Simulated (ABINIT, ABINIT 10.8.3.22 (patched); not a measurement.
# SiC (Moissanite): one start, several treatments of the self-energy

Wanted: the gap of SiC (Moissanite) under several approximations, with cost.

Method: LDA and many-body steps on it, plane waves, in ABINIT 10.8.3.22 (patched build).

**Experimental background.**

- Gap 3.33 eV: band gap at cryogenic temperature; bulk crystal (literature value) (quoted in “Silicon carbide diodes for neutron detection”, 2020, arxiv:2009.14696).

## Step 1: The structure

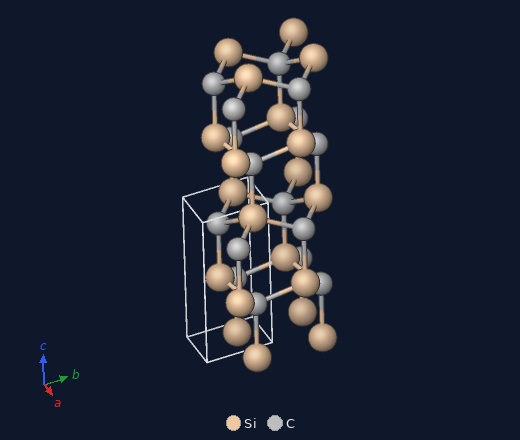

The starting structure, seen slightly off an axis (silicon light orange, carbon light grey). 2×2×2 cells are drawn. Some periodic images of atoms are drawn too.

The cell and positions come from the Crystallography Open Database and are kept as given unless a step says otherwise.

## Step 2: Empty states on the mesh, 3×3×2 mesh, 71 bands

This step: ABINIT 10.8.3.22 (patched build); DFT, LDA, plane waves, norm-conserving pseudopotentials.

The sums over transitions need many empty states on a uniform mesh; this step solves for them.

run.abi

```
acell 3*1.0 Angstrom
rprim 
  3.075999999976 0.000000000005 0.000000000000
  -1.537999999993 2.663894142018 0.000000000000
  0.000000000000 0.000000000000 5.048000000000
ntypat 2
znucl 14 6
natom 4
typat 1 1 2 2
xred 
  0.333333333333 0.666666666667 0.000000000000
  0.666666666667 0.333333333333 0.500000000000
  0.333333333333 0.666666666667 0.385000000000
  0.666666666667 0.333333333333 0.885000000000
pp_dirpath "pseudos"
pseudos "Si.upf, C.upf"
ecut 37
ngkpt 3 3 2
nshiftk 1
shiftk 0 0 0
kptopt 1
chksymbreak 0
iscf -2
irdden 1
istwfk *1
nband 71
nbdbuf 6
tolwfr 1e-09
nstep 60
prtvol 0
indata_prefix "in"
outdata_prefix "out"
tmpdata_prefix "tmp"
```

The run is started by

```sh
$ abinit run.abi > log
```

Numbers of over 12 decimals in the logs are rounded to 6 here.

Output:

```text
.Version 10.8.3.22 of ABINIT. v10.8.2 released Aug 2026.

 Symmetries : space group P6_3 m c (#186); Bravais hP (primitive hexag.)
[... echo of the input left out ...]
== DATASET  1 ==================================================================
-   mpi_nproc: 1, omp_nthreads: -1 (-1 if OMP is not activated)

--- !DatasetInfo
iteration_state: {dtset: 1, }
dimensions: {natom: 4, nkpt: 6, mband: 71, nsppol: 1, nspinor: 1, nspden: 1, mpw: 3018, }
cutoff_energies: {ecut:  37.0, pawecutdg:  -1.0, }
[...]
2.07001    2.10979    2.13670    2.24607    2.24607    2.25293    2.25293    2.28659
   2.30441    2.30441    2.39945    2.40165    2.43098    2.43098    2.47731    2.47731
   2.47789    2.50222    2.50504    2.50504    2.58274    2.58285    2.58788
 prteigrs : prtvol=0 or 1, do not print more k-points.

== END DATASET(S) ==============================================================
================================================================================

 -outvars: echo values of variables after computation  --------
            nband          71
             nkpt           6
          spgroup         186
 [... the other variables as echoed above ...]

 Calculation completed.
```

It took 20 s on 1 MPI rank of Arm Neoverse V2, shared host; peak memory 0.08 GiB.

This step gave:

```yaml
gap: 2.222 eV
k_of_the_valence_top: 0, 0, 0
k_of_the_conduction_bottom: 0.3333, 0.3333, 0
least_direct_gap: 4.311 eV
k_points_computed: 6
lowest_point_of_the_top_converged_band_above_the_valence_top: 58.2963 eV
```

On this mesh the gap is 2.222 eV.

The density comes from a self-consistent run that is not shown.

## Step 3: Screening, 3×3×2 mesh, 65 bands, screening to 152.4 eV

The RPA dielectric matrix is built and inverted for each q.

This step: RPA screening on LDA, plane waves, norm-conserving pseudopotentials.

Edit run.abi of step 2 so:

```diff
@@ -22,10 +22,11 @@
 chksymbreak 0
-iscf -2
-irdden 1
 istwfk *1
-nband 71
-nbdbuf 6
-tolwfr 1e-09
-nstep 60
-prtvol 0
+occopt 1
+irdwfk 1
+optdriver 3
+nband 65
+ecuteps 5.6
+inclvkb 2
+awtr 1
+symchi 1
 indata_prefix "in"
```

The run is started by

```sh
$ abinit run.abi > log
```

Output:

```text
.Version 10.8.3.22 of ABINIT. v10.8.2 released Aug 2026.

 Symmetries : space group P6_3 m c (#186); Bravais hP (primitive hexag.)
[... echo of the input left out ...]
== DATASET  1 ==================================================================
-   mpi_nproc: 1, omp_nthreads: -1 (-1 if OMP is not activated)

--- !DatasetInfo
iteration_state: {dtset: 1, }
dimensions: {natom: 4, nkpt: 6, mband: 65, nsppol: 1, nspinor: 1, nspden: 1, mpw: 3018, }
cutoff_energies: {ecut:  37.0, pawecutdg:  -1.0, }
electrons: {nelect:   1.60000000E+01, charge:   0.00000000E+00, occopt:   1.00000000E+00, tsmear:   1.00000000E-02, }

 SCREENING: Calculation of the susceptibility and dielectric matrices

 Based on a program developped by R.W. Godby, V. Olevano, G. Onida, and L. Reining.
 Incorporated in ABINIT by V. Olevano, G.-M. Rignanese, and M. Torrent.
.Using double precision arithmetic ; gwpc =  8

[... cell and pseudopotentials left out ...]
--------------------------------------------------------------------------------

 ==== K-mesh for the wavefunctions ====
 Number of points in the irreducible wedge :     6
[... list of points left out ...]
 Together with 12 symmetry operations and time-reversal symmetry
 yields    18 points in the full Brillouin Zone.

 ==== Q-mesh for the screening function ====
 Number of points in the irreducible wedge :     6
[... list of points left out ...]
 Together with 12 symmetry operations and time-reversal symmetry
 yields    18 points in the full Brillouin Zone.

 setmesh: FFT mesh size selected  =    20x   20x   40
          total number of points  =        16000

 vcoul_init : cutoff-mode = AUXILIARY_FUNCTION
 q-points for optical limit:   1
     1)      0.000010    0.000020    0.000030

- screening: taking advantage of time-reversal symmetry
- Maximum band index for partially occupied states nbvw = 8
- Remaining bands to be divided among processors   nbcw = 57
- Number of bands treated by each node ~57

 Number of electrons calculated from density =   16.0000; Expected =   16.0000
 average of density, n =  0.057319
 r_s =    1.6089
 omega_plasma =   23.0944 [eV]

 calculating chi0 at frequencies [eV] :
  1    0.000000E+00    0.000000E+00
  2    0.000000E+00    2.309436E+01

--------------------------------------------------------------------------------
  q-point number  1        q = ( 0.000000, 0.000000, 0.000000) [r.l.u.]
--------------------------------------------------------------------------------
[... chi0 elements left out ...]
 For q-point:  0.000010 0.000020 0.000030
  dielectric constant =   8.8023
  dielectric constant without local fields =   9.6360

  Average fulfillment of the sum rule on Im[epsilon] for q-point    1 :     72.98  [%]
[... wings left out ...]
  q-point number  2        q = ( 0.333333, 0.000000, 0.000000) [r.l.u.]
--------------------------------------------------------------------------------
[... chi0 elements left out ...]
  Average fulfillment of the sum rule on Im[epsilon] for q-point    2 :     79.06  [%]

 [... 4 further q-points ...]
```

Elapsed: 9.1 s, on 1 MPI rank; peak memory 0.18 GiB.

This step gave:

```
ε∞ with local fields, on this mesh, along the program's q direction : 8.802
the same without local fields                                       : 9.636
plasma frequency                                                    : 23.09 eV
plane waves in the screening matrix                                 : 161
```

Local fields lower ε∞ by 9 %. On a Γ-centred mesh this coarse the value itself is usually too large, while a short band sum pulls it down.

## Step 4: G0W0, Godby-Needs plasmon pole

The self-energy is evaluated for the states that the input lists, and the levels follow from it, in one-shot runs by the linearised quasiparticle equation.

This step: G0W0 on LDA, plane waves, norm-conserving pseudopotentials.

Edit run.abi of step 3 so:

```diff
@@ -25,8 +25,19 @@
 irdwfk 1
-optdriver 3
+optdriver 4
 nband 65
+gwcalctyp 0
+ecutsigx 37
+symsigma 1
+nkptgw 3
+kptgw 
+  0.0000000000 0.0000000000 0.0000000000
+  0.3333333333 0.3333333333 0.0000000000
+  0.3333333333 0.0000000000 0.0000000000
+bdgw 
+  6 10
+  7 10
+  7 10
 ecuteps 5.6
-inclvkb 2
-awtr 1
-symchi 1
+irdscr 1
+ppmodel 1
 indata_prefix "in"
```

The run is started by

```sh
$ abinit run.abi > log
```

Output:

```text
.Version 10.8.3.22 of ABINIT. v10.8.2 released Aug 2026.

 Symmetries : space group P6_3 m c (#186); Bravais hP (primitive hexag.)
[... echo of the input left out ...]
== DATASET  1 ==================================================================
-   mpi_nproc: 1, omp_nthreads: -1 (-1 if OMP is not activated)

--- !DatasetInfo
iteration_state: {dtset: 1, }
dimensions: {natom: 4, nkpt: 6, mband: 65, nsppol: 1, nspinor: 1, nspden: 1, mpw: 3018, }
cutoff_energies: {ecut:  37.0, pawecutdg:  -1.0, }
electrons: {nelect:   1.60000000E+01, charge:   0.00000000E+00, occopt:   1.00000000E+00, tsmear:   1.00000000E-02, }

 SIGMA: Calculation of the GW corrections

 Based on a program developped by R.W. Godby, V. Olevano, G. Onida, and L. Reining.
 Incorporated in ABINIT by V. Olevano, G.-M. Rignanese, and M. Torrent.
.Using double precision arithmetic ; gwpc =  8

[... cell and pseudopotentials left out ...]
--------------------------------------------------------------------------------

 ==== K-mesh for the wavefunctions ====
 Number of points in the irreducible wedge :     6
[... list of points left out ...]
 Together with 12 symmetry operations and time-reversal symmetry
 yields    18 points in the full Brillouin Zone.

 ==== Q-mesh for screening function ====
 Number of points in the irreducible wedge :     6
[... list of points left out ...]
 Together with 12 symmetry operations and time-reversal symmetry
 yields    18 points in the full Brillouin Zone.

 vcoul_init : cutoff-mode = AUXILIARY_FUNCTION
 q-points for optical limit:   1
     1)      0.000010    0.000020    0.000030
 setmesh: FFT mesh size selected  =    27x   27x   54
          total number of points  =        39366

 Number of electrons calculated from density =   16.0000; Expected =   16.0000
 average of density, n =  0.057319
 r_s =    1.6089
 omega_plasma =   23.0944 [eV]

 === KS Band Gaps ===
  >>>> For spin  1
   Minimum direct gap =   4.3111 [eV], located at k-point      :   0.3333  0.0000  0.0000
   Fundamental gap    =   2.2220 [eV], Top of valence bands at :   0.0000  0.0000  0.0000
                                       Bottom of conduction at :   0.3333  0.3333  0.0000
 SIGMA fundamental parameters:
 PLASMON POLE MODEL  1
 number of plane-waves for SigmaX                 2997
 number of plane-waves for SigmaC and W            161
 number of plane-waves for wavefunctions          2997
 number of bands                                    65
 number of independent spin polarizations            1
 number of spinorial components                      1
 number of k-points in IBZ                           6
 number of q-points in IBZ                           6
 number of symmetry operations                      12
 number of k-points in BZ                           18
 number of q-points in BZ                           18
 number of frequencies for dSigma/dE                 9
 frequency step for dSigma/dE [eV]                0.25
 number of omega for Sigma on real axis              0
 max omega for Sigma on real axis  [eV]           0.00
 zcut for avoiding poles [eV]                     0.10

 EPSILON^-1 parameters (SCR file):
 dimension of the eps^-1 matrix on file            161
 dimension of the eps^-1 matrix used               161
 number of plane-waves for wavefunctions          2997
 number of bands                                    65
 number of q-points in IBZ                           6
 number of frequencies                               2
 number of real frequencies                          1
 number of imag frequencies                          1

 matrix elements of self-energy operator (all in [eV])

 Perturbative Calculation

--- !SelfEnergy_ee
iteration_state: {dtset: 1, }
kpoint     : [   0.000,    0.000,    0.000, ]
spin       : 1
KS_gap     :    4.582
QP_gap     :    5.360
Delta_QP_KS:    0.777
data: !SigmaeeData |
     Band     E0 <VxcDFT>   SigX SigC(E0)      Z dSigC/dE  Sig(E)    E-E0       E
        6   7.133 -14.990 -17.767   2.697   0.796  -0.256 -15.054  -0.064   7.068
        7   7.133 -14.990 -17.767   2.697   0.796  -0.256 -15.054  -0.064   7.068
        8   7.406 -14.790 -16.951   2.215   0.799  -0.252 -14.747   0.043   7.449
        9  11.988 -12.231  -6.614  -4.599   0.807  -0.239 -11.410   0.821  12.809
       10  13.440 -12.726  -6.990  -4.781   0.798  -0.253 -11.964   0.762  14.202

--- !SelfEnergy_ee
iteration_state: {dtset: 1, }
kpoint     : [   0.333,    0.333,    0.000, ]
spin       : 1
KS_gap     :    6.273
QP_gap     :    7.290
Delta_QP_KS:    1.017
data: !SigmaeeData |
     Band     E0 <VxcDFT>   SigX SigC(E0)      Z dSigC/dE  Sig(E)    E-E0       E
        7   3.355 -12.968 -16.502   3.072   0.788  -0.269 -13.332  -0.365   2.990
[...]
--- !SelfEnergy_ee
iteration_state: {dtset: 1, }
kpoint     : [   0.333,    0.000,    0.000, ]
spin       : 1
KS_gap     :    4.311
QP_gap     :    5.242
Delta_QP_KS:    0.931
data: !SigmaeeData |
     Band     E0 <VxcDFT>   SigX SigC(E0)      Z dSigC/dE  Sig(E)    E-E0       E
[...]
8   6.203 -14.579 -17.688   2.857   0.794  -0.259 -14.779  -0.200   6.002
        9  10.514 -10.835  -5.676  -4.269   0.821  -0.218 -10.105   0.730  11.244
       10  12.172 -11.492  -6.132  -4.323   0.814  -0.229 -10.648   0.844  13.017

== END DATASET(S) ==============================================================
================================================================================

 -outvars: echo values of variables after computation  --------
           etotal      0.0000000000E+00
            nband          65
             nkpt           6
          spgroup         186
 [... the other variables as echoed above ...]

 Calculation completed.
```

Elapsed: 9.4 s, on 1 MPI rank; peak memory 0.18 GiB.

Numbers from this step:

```yaml
g0w0_gap_on_the_points_computed: 2.832 eV
starting_gap_on_the_mesh: 2.222 eV
k_of_the_valence_top: 0, 0, 0
k_of_the_conduction_bottom: 0.3333, 0.3333, 0
z_at_the_valence_top: 0.799
z_at_the_conduction_bottom: 0.828
least_direct_g0w0_gap_on_the_computed_points: 5.242 eV
```

The gap on the mesh goes from 2.22 eV to 2.83 eV, a correction of +0.61 eV.

## Step 5: G0W0, Hybertsen-Louie plasmon pole

Edit run.abi of step 4 so:

```diff
@@ -41,3 +41,3 @@
 irdscr 1
-ppmodel 1
+ppmodel 2
 indata_prefix "in"
```

The run is started by

```sh
$ abinit run.abi > log
```

Output:

```text
.Version 10.8.3.22 of ABINIT. v10.8.2 released Aug 2026.

 Symmetries : space group P6_3 m c (#186); Bravais hP (primitive hexag.)
[... echo of the input left out ...]
== DATASET  1 ==================================================================
-   mpi_nproc: 1, omp_nthreads: -1 (-1 if OMP is not activated)

--- !DatasetInfo
iteration_state: {dtset: 1, }
dimensions: {natom: 4, nkpt: 6, mband: 65, nsppol: 1, nspinor: 1, nspden: 1, mpw: 3018, }
cutoff_energies: {ecut:  37.0, pawecutdg:  -1.0, }
electrons: {nelect:   1.60000000E+01, charge:   0.00000000E+00, occopt:   1.00000000E+00, tsmear:   1.00000000E-02, }

 SIGMA: Calculation of the GW corrections

 Based on a program developped by R.W. Godby, V. Olevano, G. Onida, and L. Reining.
 Incorporated in ABINIT by V. Olevano, G.-M. Rignanese, and M. Torrent.
.Using double precision arithmetic ; gwpc =  8

[... cell and pseudopotentials left out ...]
--------------------------------------------------------------------------------

 ==== K-mesh for the wavefunctions ====
 Number of points in the irreducible wedge :     6
[... list of points left out ...]
 Together with 12 symmetry operations and time-reversal symmetry
 yields    18 points in the full Brillouin Zone.

 ==== Q-mesh for screening function ====
 Number of points in the irreducible wedge :     6
[... list of points left out ...]
 Together with 12 symmetry operations and time-reversal symmetry
 yields    18 points in the full Brillouin Zone.

 vcoul_init : cutoff-mode = AUXILIARY_FUNCTION
 q-points for optical limit:   1
     1)      0.000010    0.000020    0.000030
 setmesh: FFT mesh size selected  =    27x   27x   54
          total number of points  =        39366

 Number of electrons calculated from density =   16.0000; Expected =   16.0000
[...]
number of plane-waves for wavefunctions          2997
 number of bands                                    65
 number of q-points in IBZ                           6
 number of frequencies                               2
 number of real frequencies                          1
 number of imag frequencies                          1

 matrix elements of self-energy operator (all in [eV])

 Perturbative Calculation

--- !SelfEnergy_ee
iteration_state: {dtset: 1, }
kpoint     : [   0.000,    0.000,    0.000, ]
spin       : 1
KS_gap     :    4.582
QP_gap     :    5.366
Delta_QP_KS:    0.784
data: !SigmaeeData |
     Band     E0 <VxcDFT>   SigX SigC(E0)      Z dSigC/dE  Sig(E)    E-E0       E
        6   7.133 -14.990 -17.767   2.496   0.819  -0.221 -15.220  -0.230   6.902
        7   7.133 -14.990 -17.767   2.496   0.819  -0.221 -15.220  -0.230   6.902
        8   7.406 -14.790 -16.951   2.045   0.821  -0.219 -14.885  -0.095   7.311
[...]
--- !SelfEnergy_ee
iteration_state: {dtset: 1, }
kpoint     : [   0.333,    0.333,    0.000, ]
spin       : 1
KS_gap     :    6.273
QP_gap     :    7.364
Delta_QP_KS:    1.091
data: !SigmaeeData |
     Band     E0 <VxcDFT>   SigX SigC(E0)      Z dSigC/dE  Sig(E)    E-E0       E
[...]
--- !SelfEnergy_ee
iteration_state: {dtset: 1, }
kpoint     : [   0.333,    0.000,    0.000, ]
spin       : 1
KS_gap     :    4.311
QP_gap     :    5.279
Delta_QP_KS:    0.968
data: !SigmaeeData |
     Band     E0 <VxcDFT>   SigX SigC(E0)      Z dSigC/dE  Sig(E)    E-E0       E
[...]
9  10.514 -10.835  -5.676  -4.457   0.837  -0.195 -10.247   0.588  11.101
       10  12.172 -11.492  -6.132  -4.463   0.833  -0.200 -10.744   0.748  12.920

== END DATASET(S) ==============================================================
================================================================================

 -outvars: echo values of variables after computation  --------
           etotal      0.0000000000E+00
            nband          65
             nkpt           6
          spgroup         186
 [... the other variables as echoed above ...]

 Calculation completed.
```

Wall time 9 s (1 MPI rank); peak memory 0.18 GiB.

Numbers from this step:

```
G0W0 gap on the points computed              : 2.821 eV
starting gap on the mesh                     : 2.222 eV
k of the valence top                         : 0, 0, 0
k of the conduction bottom                   : 0.3333, 0.3333, 0
Z at the valence top                         : 0.821
Z at the conduction bottom                   : 0.843
least direct G0W0 gap on the computed points : 5.279 eV
```

Against G0W0 in ABINIT (3×3×2 mesh, 65 bands, screening to 152.4 eV, Godby-Needs plasmon pole), the gap moves by −0.011 eV.

## Step 6: G0W0, von der Linden-Horsch plasmon pole

Edit run.abi of step 5 so:

```diff
@@ -41,3 +41,3 @@
 irdscr 1
-ppmodel 2
+ppmodel 3
 indata_prefix "in"
```

The run is started by

```sh
$ abinit run.abi > log
```

Output:

```text
.Version 10.8.3.22 of ABINIT. v10.8.2 released Aug 2026.

 Symmetries : space group P6_3 m c (#186); Bravais hP (primitive hexag.)
[... echo of the input left out ...]
== DATASET  1 ==================================================================
-   mpi_nproc: 1, omp_nthreads: -1 (-1 if OMP is not activated)

--- !DatasetInfo
iteration_state: {dtset: 1, }
dimensions: {natom: 4, nkpt: 6, mband: 65, nsppol: 1, nspinor: 1, nspden: 1, mpw: 3018, }
cutoff_energies: {ecut:  37.0, pawecutdg:  -1.0, }
[...]
Band     E0 <VxcDFT>   SigX SigC(E0)      Z dSigC/dE  Sig(E)    E-E0       E
[...]
9  10.514 -10.835  -5.676  -4.558   0.843  -0.186 -10.328   0.507  11.021
       10  12.172 -11.492  -6.132  -4.556   0.838  -0.193 -10.818   0.674  12.847

== END DATASET(S) ==============================================================
================================================================================

 -outvars: echo values of variables after computation  --------
           etotal      0.0000000000E+00
            nband          65
             nkpt           6
          spgroup         186
 [... the other variables as echoed above ...]

 Calculation completed.
```

Wall time 4.5 s (1 MPI rank); peak memory 0.18 GiB.

Numbers from this step:

```
G0W0 gap on the points computed              : 2.770 eV
starting gap on the mesh                     : 2.222 eV
k of the valence top                         : 0, 0, 0
k of the conduction bottom                   : 0.3333, 0.3333, 0
least direct G0W0 gap on the computed points : 5.226 eV
```

Against G0W0 in ABINIT (3×3×2 mesh, 65 bands, screening to 152.4 eV, Godby-Needs plasmon pole), the gap moves by −0.062 eV.

(Continued in part 2 of 3.)

[Paths, hosts, dates, memory and timing lines, banners, echoed tables and standing remarks are left out of the program output.]

[Logs are printed without paths, hosts, clocks, repeated set-up lines and the standing remarks that a program may print on its own settings, such as how far it seeks lower states.]

[Runs of the session that timed out or met a known fault of the program may be left out.]

[Hosts, paths, dates, database ids (printed as entryN), source tags and the programs' standing remarks are cut or masked in the printed files.]

[G0W0 gaps are taken among the corrected bands and points alone; a level outside them can change the order at an edge.]

[Where the unnamed code stands beside ABINIT at settings called matched, ABINIT's density can come from a denser mesh and the files from another edition; pairs whose starting gaps differed by over 0.03 eV were left out, so agreement reads better than it is.]
